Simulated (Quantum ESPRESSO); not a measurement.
# Electron–phonon coupling in Mo

Mo (space group Im3̄m, No. 229), a = 3.162 Å. Computed with PBE in Quantum ESPRESSO: phonons by linear response on 4 × 4 × 4 wavevectors and couplings interpolated to a 32 × 32 × 32 mesh.

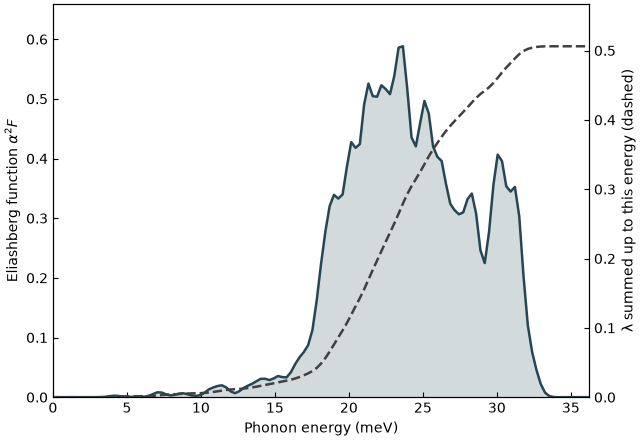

α²F counts the phonons at each energy, weighted by how strongly they scatter electrons at the Fermi level; λ is twice the integral of α²F(ω)/ω. The dashed line ends at λ = 0.50. Half of it comes from phonons under 23.1 meV. The logarithmic mean of the phonon energies, weighted by the coupling, is 22.8 meV.

Measured cost of this study's runs, whether or not they are used above (PBE, Mo, 1 atom, cutoff 1088.5 eV), all on 8 MPI ranks of Arm Neoverse N1, shared host:

| program | run | k-mesh | q-mesh | fine q-mesh | dense mesh | wall time |
| --- | --- | --- | --- | --- | --- | --- |
| Quantum ESPRESSO's pw.x | SCF | 12×12×12 | – | – | – | 5.8 s |
| Quantum ESPRESSO's ph.x | phonons by linear response | 12×12×12 | 4×4×4 | – | – | 24 min |
| Quantum ESPRESSO's epw.x | Eliashberg function and coupling | 8×8×8 | 4×4×4 | 16×16×16 | 32×32×32 | 28 min |

Each time is that of one step. Some steps read the files of earlier runs, which need not all be listed here.

[This study's Quantum ESPRESSO runs used version 7.5.]
